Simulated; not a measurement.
## C3H8BO: molecular dynamics

System: C3H8BO, multiplicity 2, SMILES [BH]OC(C)C.
Method: UKS revPBE/def2-SVP.

The geometry comes from this level: PBE0-D4/def2-TZVP.

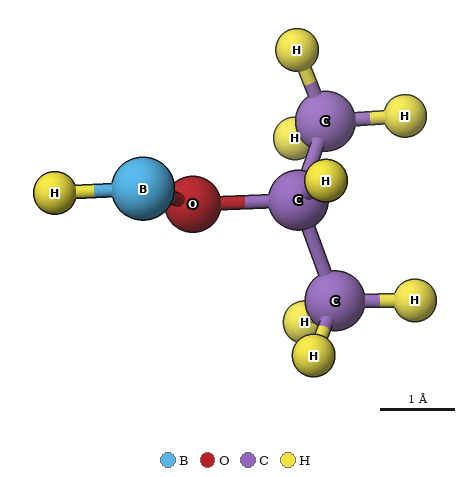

**Figure 1.** The starting structure (ball-and-stick view, seen at a tilt). Bond lengths as drawn: B–H 1.20 Å, B–O 1.32 Å, C–C 1.51 Å, C–H 1.09 to 1.10 Å and C–O 1.44 Å.

Key numbers:

- outcome: finished
- mean temperature over the second half: 841 K
- trajectory: 20 steps, 20 fs
- ensemble: nve
- temperature in the input: 1500 K
- time step: 1 fs
- potential energy (last step): −5956.2274 eV
- ⟨S²⟩ (last step): 0.753
- SCF solution under orbital rotations (last step): stable
- largest force (length of the vector) (last step): 4.610 eV/Å
- dipole moment (last step): 2.42 D
- hardware: 2 CPU threads, shared host
- wall time: 45 s (CPU time 87 s)
- peak memory: 0.2 GiB

Notes:

So short a trajectory is not equilibrated.

The input:
```yaml
crystal:
  periodic: [false, false, false]
  atoms:
    - {symbol: B, position_ang: [0.828434, 2.239801, 0.372782]}
    - {symbol: O, position_ang: [0.014576, 1.292648, -0.056696]}
    - {symbol: C, position_ang: [0.254274, -0.113737, 0.140518]}
    - {symbol: C, position_ang: [-0.866736, -0.663449, 0.990884]}
    - {symbol: C, position_ang: [0.343445, -0.765789, -1.219120]}
    - {symbol: H, position_ang: [0.592151, 3.403367, 0.189920]}
    - {symbol: H, position_ang: [1.209198, -0.215857, 0.668513]}
    - {symbol: H, position_ang: [-0.722014, -1.732699, 1.159080]}
    - {symbol: H, position_ang: [-1.828352, -0.517830, 0.493247]}
    - {symbol: H, position_ang: [-0.898848, -0.163113, 1.960380]}
    - {symbol: H, position_ang: [-0.589017, -0.624834, -1.770647]}
    - {symbol: H, position_ang: [1.159489, -0.335779, -1.802546]}
    - {symbol: H, position_ang: [0.523703, -1.837430, -1.111415]}
basis:
  gaussian: {orbitals: def2-SVP}
magnetization: {spin_polarized: true, initial_magnetization: 1}
hamiltonian: {xc: {name: revPBE}}
md: {timestep: 1 fs, n_steps: 20, ensemble: nve, temperature: 1500, initial_velocities: maxwell_boltzmann, seed: 304}
```

Command:
```bash
dft run in.yaml --threads 2 --pin off --events-out ev --progress --plain --max-ram 31744MiB --backend cpu
```

What the program printed:
```
Functional definition: revPBE
  name "revPBE"
  cite "Zhang & Yang, Phys. Rev. Lett. 80, 890 (1998) doi:10.1103/PhysRevLett.80.890"
  cite "Perdew, Burke & Ernzerhof, Phys. Rev. Lett. 77, 3865 (1996) doi:10.1103/PhysRevLett.77.3865"
  parameter kappa = 1.245
  parameter beta = 0.06672455060314922
  exchange = pbe_x(kappa = kappa, mu = beta*pi^2/3)
  correlation = pbe_c(beta = beta)
1235 factors; their error is unknown
mean field evaluation 1: about -5947.3103 eV, gradient 4.6e1 eV
mean field evaluation 2: about -5924.4318 eV, gradient 8.4e1 eV
mean field evaluation 4: about -5957.5336 eV, gradient 4.6e0 eV
mean field evaluation 8: about -5957.6252 eV, gradient 1.5e-1 eV
mean field evaluation 16: about -5957.5731 eV, gradient 2.6e-4 eV
mean field -5957.57309773 eV, -218.9367731536 hartree, gradient 2.7e-5 eV, S^2 0.752397; 0 other end points of the search recorded, 0 dependent functions left out
the calculation of the forces begins
reference -5957.57314540 eV, -218.9367749055 hartree; 20, 19 occupied and 90, 91 virtual orbitals, 1235 factors
md step     0: t =     0.00 fs  T =  1500.0 K  F+E_penalty+E_count = -5957.57309773 eV  E_kin = 2.132790 eV  conserved = -5955.44030775 eV  (31 SCF iters)
these checks for a lower state are left out or cut short: starts, cluster_reference, orbital_swaps, neighbouring_geometries, increment
1235 factors; their error is unknown
mean field -5957.28280750 eV, -218.9261051843 hartree, gradient 1.9e-5 eV, S^2 0.752348; 0 other end points of the search recorded, 0 dependent functions left out
[... from here on the field's lines of each further geometry are left out, up to the last ...]
md step     1: t =     1.00 fs  T =  1313.3 K  F+E_penalty+E_count = -5957.28280750 eV  E_kin = 1.867367 eV  conserved = -5955.41544041 eV  (32 SCF iters)
md step     2: t =     2.00 fs  T =   903.0 K  F+E_penalty+E_count = -5956.66459688 eV  E_kin = 1.283870 eV  conserved = -5955.38072678 eV  (33 SCF iters)
md step     3: t =     3.00 fs  T =   596.1 K  F+E_penalty+E_count = -5956.21965480 eV  E_kin = 0.847536 eV  conserved = -5955.37211924 eV  (32 SCF iters)
md step     4: t =     4.00 fs  T =   504.7 K  F+E_penalty+E_count = -5956.09865495 eV  E_kin = 0.717646 eV  conserved = -5955.38100928 eV  (33 SCF iters)
md step     5: t =     5.00 fs  T =   556.6 K  F+E_penalty+E_count = -5956.17935111 eV  E_kin = 0.791438 eV  conserved = -5955.38791311 eV  (33 SCF iters)
md step     6: t =     6.00 fs  T =   655.6 K  F+E_penalty+E_count = -5956.33040195 eV  E_kin = 0.932237 eV  conserved = -5955.39816481 eV  (33 SCF iters)
md step     7: t =     7.00 fs  T =   685.6 K  F+E_penalty+E_count = -5956.38669590 eV  E_kin = 0.974763 eV  conserved = -5955.41193315 eV  (32 SCF iters)
md step     8: t =     8.00 fs  T =   562.3 K  F+E_penalty+E_count = -5956.19842180 eV  E_kin = 0.799470 eV  conserved = -5955.39895150 eV  (32 SCF iters)
md step     9: t =     9.00 fs  T =   470.6 K  F+E_penalty+E_count = -5956.02956067 eV  E_kin = 0.669198 eV  conserved = -5955.36036307 eV  (33 SCF iters)
md step    10: t =    10.00 fs  T =   713.6 K  F+E_penalty+E_count = -5956.39646313 eV  E_kin = 1.014684 eV  conserved = -5955.38177877 eV  (33 SCF iters)
md step    11: t =    11.00 fs  T =  1112.6 K  F+E_penalty+E_count = -5957.00752667 eV  E_kin = 1.581923 eV  conserved = -5955.42560324 eV  (32 SCF iters)
md step    12: t =    12.00 fs  T =  1263.4 K  F+E_penalty+E_count = -5957.21896959 eV  E_kin = 1.796348 eV  conserved = -5955.42262182 eV  (34 SCF iters)
md step    13: t =    13.00 fs  T =  1120.0 K  F+E_penalty+E_count = -5956.99457364 eV  E_kin = 1.592539 eV  conserved = -5955.40203423 eV  (33 SCF iters)
md step    14: t =    14.00 fs  T =   862.5 K  F+E_penalty+E_count = -5956.61567125 eV  E_kin = 1.226311 eV  conserved = -5955.38936027 eV  (33 SCF iters)
md step    15: t =    15.00 fs  T =   647.3 K  F+E_penalty+E_count = -5956.29871120 eV  E_kin = 0.920419 eV  conserved = -5955.37829232 eV  (33 SCF iters)
md step    16: t =    16.00 fs  T =   589.6 K  F+E_penalty+E_count = -5956.21302192 eV  E_kin = 0.838300 eV  conserved = -5955.37472225 eV  (33 SCF iters)
md step    17: t =    17.00 fs  T =   707.3 K  F+E_penalty+E_count = -5956.39577653 eV  E_kin = 1.005621 eV  conserved = -5955.39015508 eV  (33 SCF iters)
md step    18: t =    18.00 fs  T =   845.7 K  F+E_penalty+E_count = -5956.61590474 eV  E_kin = 1.202470 eV  conserved = -5955.41343498 eV  (32 SCF iters)
md step    19: t =    19.00 fs  T =   799.7 K  F+E_penalty+E_count = -5956.55296490 eV  E_kin = 1.137002 eV  conserved = -5955.41596280 eV  (33 SCF iters)
the calculation of the forces begins
reference -5956.22740019 eV, -218.8873196812 hartree; 20, 19 occupied and 90, 91 virtual orbitals, 1235 factors
1235 factors; their error is unknown
mean field evaluation 192: about -5956.2272 eV, gradient 2.0e-1 eV
mean field -5956.22735264 eV, -218.8873179337 hartree, gradient 2.1e-5 eV, S^2 0.752966; 1 other end points of the search recorded, 0 dependent functions left out
the calculation of the forces begins
reference -5956.22740019 eV, -218.8873196812 hartree; 20, 19 occupied and 90, 91 virtual orbitals, 1235 factors
md step    20: t =    20.00 fs  T =   594.8 K  F+E_penalty+E_count = -5956.22735264 eV  E_kin = 0.845725 eV  conserved = -5955.38162758 eV  (32 SCF iters)
```

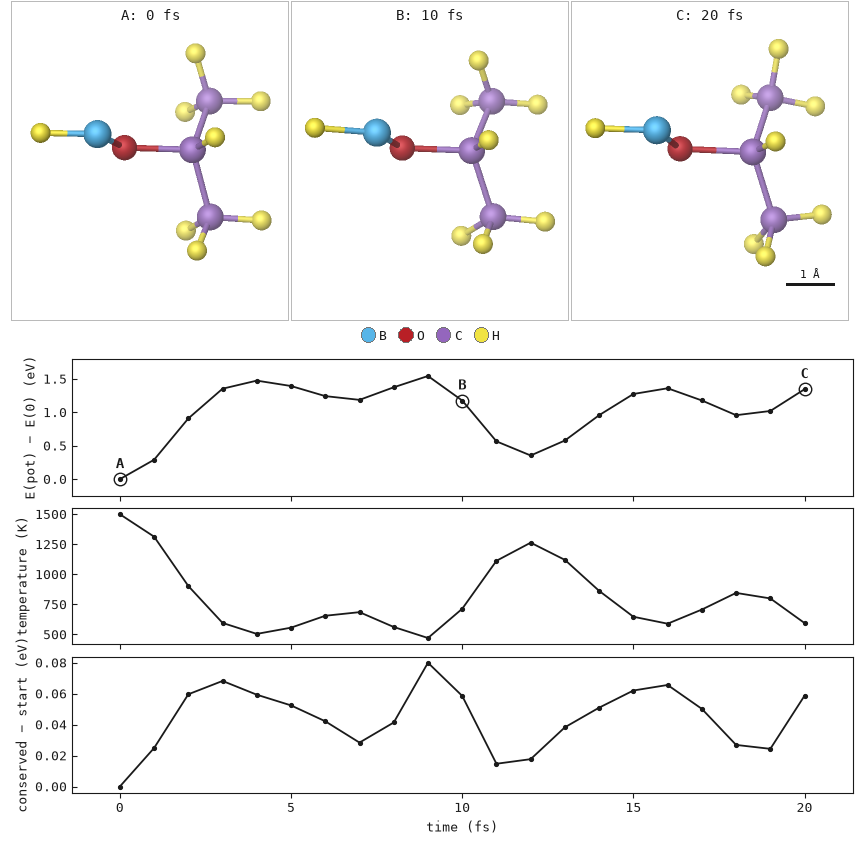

**Figure 2.** Frames of the molecular dynamics (ball-and-stick, seen at a tilt) above the curves, on which the letters mark them. The trajectory kept here has 21 frames over 20 fs. The temperature starts at 1500 K, ranges from 471 to 1500 K and averages 841 K over the second half. The potential energy ends 1.346 eV above its first value. The conserved quantity stays within 0.08 eV. After an unweighted best fit of the last frame on the first, the root-mean-square displacement is 0.23 Å, and H12 has moved furthest (0.42 Å).

```
Total energy: -5956.22740019 eV, -218.8873196812 hartree
Atom 0 at     0.926076     2.276457     0.359304 Å, force    -2.481829    -0.252276    -1.210638 eV/Å
Atom 1 at    -0.066708     1.361272    -0.088290 Å, force     2.597724     0.395524     1.630545 eV/Å
Atom 2 at     0.217690    -0.124532     0.168766 Å, force    -3.004363     1.399606    -3.204858 eV/Å
Atom 3 at    -0.867075    -0.730365     1.067265 Å, force    -2.556906    -0.122740    -1.321468 eV/Å
Atom 4 at     0.400338    -0.763939    -1.259052 Å, force     1.221384     1.518378     2.642072 eV/Å
Atom 5 at     0.667526     3.532118     0.143630 Å, force     0.412156    -1.230785     0.270894 eV/Å
Atom 6 at     1.097579    -0.260054     0.674586 Å, force     3.108703     0.119221     1.746876 eV/Å
Atom 7 at    -0.800137    -1.818467     0.908395 Å, force     0.654708    -0.471910     1.025988 eV/Å
Atom 8 at    -1.996932    -0.699478     0.717706 Å, force     1.700713     0.883151     0.036360 eV/Å
Atom 9 at    -0.900159    -0.329377     2.110726 Å, force     0.452246    -0.507998    -0.282193 eV/Å
Atom 10 at    -0.284229    -0.473967    -1.961119 Å, force    -2.663677     1.179114    -2.032861 eV/Å
Atom 11 at     1.339549    -0.783490    -1.788765 Å, force     1.472916     1.175894     0.122149 eV/Å
Atom 12 at     0.328168    -1.769836    -1.143532 Å, force    -0.913775    -4.085179     0.577134 eV/Å
Dipole moment:    -0.046897    -0.502181    -0.002701 e Å
```

Trajectory as extended XYZ (Å, eV, eV/Å), 8 of the 21 frames kept, from step=0 to step=20:
```
13
Properties=species:S:1:pos:R:3:forces:R:3 step=0 time_fs=0.0 energy=-5957.57310 temperature=1500.0
B     0.8284    2.2398    0.3728    0.6032   0.2221   0.3347
O     0.0146    1.2926   -0.0567   -0.5146   0.0997  -0.2983
C     0.2543   -0.1137    0.1405   -0.1192  -0.1514  -0.0609
C    -0.8667   -0.6634    0.9909    0.0332  -0.0237   0.0369
C     0.3434   -0.7658   -1.2191    0.0486  -0.0256   0.0095
H     0.5922    3.4034    0.1899   -0.1054   0.4940  -0.0805
H     1.2092   -0.2159    0.6685    0.5125  -0.0772   0.2850
H    -0.7220   -1.7327    1.1591    0.0440  -0.5474   0.1137
H    -1.8284   -0.5178    0.4932   -0.5170   0.0621  -0.2234
H    -0.8988   -0.1631    1.9604   -0.0431   0.2403   0.5202
H    -0.5890   -0.6248   -1.7706   -0.4647   0.0569  -0.3191
H     1.1595   -0.3358   -1.8025    0.4234   0.2019  -0.3328
H     0.5237   -1.8374   -1.1114    0.0992  -0.5517   0.0149
13
Properties=species:S:1:pos:R:3:forces:R:3 step=3 time_fs=3.0 energy=-5956.21965 temperature=596.1
B     0.8157    2.2426    0.3557    2.2532  -1.8256   1.3288
O     0.0206    1.3139   -0.0512   -2.0127  -1.4644  -1.1848
C     0.2258   -0.1079    0.1127    2.8059  -0.5818   3.1881
C    -0.8745   -0.6927    0.9725    2.3846   0.3228   2.0553
C     0.3511   -0.7811   -1.1995   -0.8867  -0.8333  -2.1521
H     0.7048    3.3312    0.2396   -0.6006   3.4387  -0.4797
H     1.3124   -0.1573    0.7503   -2.2964  -0.1898  -1.4672
H    -0.6448   -1.7358    1.2824   -0.5617  -0.1969  -0.9099
H    -1.7783   -0.4086    0.5135   -2.1517  -0.2394  -0.5589
H    -0.7724   -0.2256    1.9713   -0.4850   0.5056   0.0757
H    -0.6745   -0.5306   -1.8102    2.2333  -0.6300   0.9177
H     1.2367   -0.1915   -1.6372   -0.8058  -1.3860  -0.5177
H     0.4445   -2.0116   -1.1101    0.1236   3.0801  -0.2954
13
Properties=species:S:1:pos:R:3:forces:R:3 step=6 time_fs=6.0 energy=-5956.33040 temperature=655.6
B     0.8202    2.2363    0.3486    2.4797   2.5259   1.2079
O     0.0159    1.3277   -0.0519   -2.6784  -1.8190  -1.5307
C     0.2160   -0.1062    0.1063    1.9689  -0.8356   3.1455
C    -0.8684   -0.7186    0.9674   -0.2995   1.8910   1.7645
C     0.3530   -0.8011   -1.1940   -0.0994   1.3876  -1.6077
H     0.7708    3.4902    0.2540   -0.3832  -0.7804  -0.1425
H     1.2371   -0.1158    0.7178   -1.3862  -0.4655  -0.9561
H    -0.6133   -1.7575    1.3317   -0.8294   0.1059  -1.3305
H    -1.8744   -0.3305    0.5015    1.0700  -1.4912   1.0709
H    -0.6879   -0.2476    1.9881   -0.8926   0.2771  -0.5667
H    -0.5896   -0.4859   -1.7821    1.1494  -0.5113   0.1623
H     1.2550   -0.1579   -1.5198   -0.6375  -1.7664  -1.1145
H     0.3776   -1.9498   -1.1315    0.5381   1.4817  -0.1023
13
Properties=species:S:1:pos:R:3:forces:R:3 step=9 time_fs=9.0 energy=-5956.02956 temperature=470.6
B     0.8436    2.2469    0.3508    1.2254   2.4621   0.5220
O    -0.0024    1.3324   -0.0605   -1.4512  -0.4785  -0.8316
C     0.2173   -0.1104    0.1200   -3.5090  -0.6725  -0.9123
C    -0.8632   -0.7315    0.9749   -0.8908   2.1942   1.2083
C     0.3554   -0.8094   -1.1985    1.6768   4.7988   1.3637
H     0.8024    3.6077    0.2540   -0.3610  -2.1832  -0.0656
H     1.0803   -0.1132    0.6261    4.1744  -0.5564   2.3882
H    -0.6493   -1.7756    1.2723   -0.5053  -0.3225  -0.8666
H    -1.9002   -0.3701    0.5682    1.2609  -1.2632   0.7554
H    -0.6767   -0.2447    1.9649   -0.7782   0.1645   0.0506
H    -0.4317   -0.4733   -1.7562   -2.7008   0.9165  -2.2992
H     1.2307   -0.2649   -1.4978    1.3144  -0.4612  -1.6039
H     0.3547   -1.8072   -1.1594    0.5443  -4.5986   0.2911
13
Properties=species:S:1:pos:R:3:forces:R:3 step=11 time_fs=11.0 energy=-5957.00753 temperature=1112.6
B     0.8654    2.2652    0.3549   -0.0030   0.9031  -0.0456
O    -0.0195    1.3335   -0.0690   -0.1254   0.4487  -0.0476
C     0.2085   -0.1159    0.1286   -1.1462  -0.1610  -0.4542
C    -0.8629   -0.7315    0.9851    0.4398   1.0032   1.1559
C     0.3622   -0.7983   -1.1981   -0.1718   1.0438   0.3611
H     0.8062    3.5879    0.2506   -0.3094  -1.8169  -0.0668
H     1.1218   -0.1376    0.6473    1.9666  -0.3758   1.1681
H    -0.6994   -1.7996    1.1883   -0.1338  -0.2748  -0.3722
H    -1.8590   -0.4581    0.6505   -0.7540  -0.2493  -0.3632
H    -0.7072   -0.2345    1.9478   -0.4277   0.0981   0.7685
H    -0.4232   -0.4344   -1.8272   -1.1017   0.1411  -0.9987
H     1.2629   -0.3680   -1.5562    1.6108   0.0662  -1.2604
H     0.3655   -1.8770   -1.1671    0.1559  -0.8263   0.1552
13
Properties=species:S:1:pos:R:3:forces:R:3 step=14 time_fs=14.0 energy=-5956.61567 temperature=862.5
B     0.8970    2.2957    0.3605   -1.2668  -3.2481  -0.4562
O    -0.0449    1.3376   -0.0814    1.5277   1.0390   0.9571
C     0.1924   -0.1246    0.1400    3.1598   0.6982   0.7383
C    -0.8585   -0.7270    1.0076    0.5156  -0.6337   1.0716
C     0.3721   -0.7769   -1.1987    0.1997  -1.6042  -3.2956
H     0.7896    3.4515    0.2392   -0.3668   1.2468  -0.2817
H     1.2787   -0.1963    0.7379   -2.3366   0.1272  -1.1669
H    -0.7791   -1.8469    1.0422    0.4725   0.5284   0.4408
H    -1.8749   -0.5980    0.7371   -1.6636   0.6627  -1.1139
H    -0.7798   -0.2164    1.9772    0.0217  -0.4377   0.6531
H    -0.4626   -0.3790   -1.9786    1.4466  -1.0612   1.5564
H     1.3917   -0.5244   -1.7132   -1.3664  -0.1092   0.8219
H     0.3886   -2.0083   -1.1680   -0.3434   2.7917   0.0751
13
Properties=species:S:1:pos:R:3:forces:R:3 step=17 time_fs=17.0 energy=-5956.39578 temperature=707.3
B     0.9191    2.3015    0.3627   -1.8411  -4.2733  -0.6526
O    -0.0622    1.3470   -0.0889    2.4231   0.9280   1.5102
C     0.1968   -0.1285    0.1557    2.6810   1.1006  -0.2219
C    -0.8528   -0.7263    1.0374   -3.0865  -0.7270   0.0512
C     0.3830   -0.7660   -1.2206    0.8461  -1.5737  -2.6826
H     0.7404    3.4133    0.2034   -0.3527   2.2082  -0.3444
H     1.2610   -0.2454    0.7422   -2.0739   0.4431  -1.0384
H    -0.8205   -1.8540    0.9326    0.7449   0.5930   1.0379
H    -2.0004   -0.6842    0.7393    1.7810   0.8361  -0.2241
H    -0.8518   -0.2359    2.0562    0.2787  -0.9338  -0.3816
H    -0.3967   -0.4051   -2.0134    0.8113  -0.6289   1.3026
H     1.4250   -0.6826   -1.8104   -1.6290   0.6872   1.5402
H     0.3839   -1.9275   -1.1622   -0.5830   1.3408   0.1035
13
Properties=species:S:1:pos:R:3:forces:R:3 step=20 time_fs=20.0 energy=-5956.22735 temperature=594.8
B     0.9261    2.2765    0.3593   -2.4818  -0.2523  -1.2106
O    -0.0667    1.3613   -0.0883    2.5977   0.3955   1.6305
C     0.2177   -0.1245    0.1688   -3.0044   1.3996  -3.2049
C    -0.8671   -0.7304    1.0673   -2.5569  -0.1227  -1.3215
C     0.4003   -0.7639   -1.2591    1.2214   1.5184   2.6421
H     0.6675    3.5321    0.1436    0.4122  -1.2308   0.2709
H     1.0976   -0.2601    0.6746    3.1087   0.1192   1.7469
H    -0.8001   -1.8185    0.9084    0.6547  -0.4719   1.0260
H    -1.9969   -0.6995    0.7177    1.7007   0.8832   0.0364
H    -0.9002   -0.3294    2.1107    0.4522  -0.5080  -0.2822
H    -0.2842   -0.4740   -1.9611   -2.6637   1.1791  -2.0329
H     1.3395   -0.7835   -1.7888    1.4729   1.1759   0.1221
H     0.3282   -1.7698   -1.1435   -0.9138  -4.0852   0.5771
```

Hardware used: 2 threads of AMD EPYC 7R13. The machine was shared, and the program was a development build.
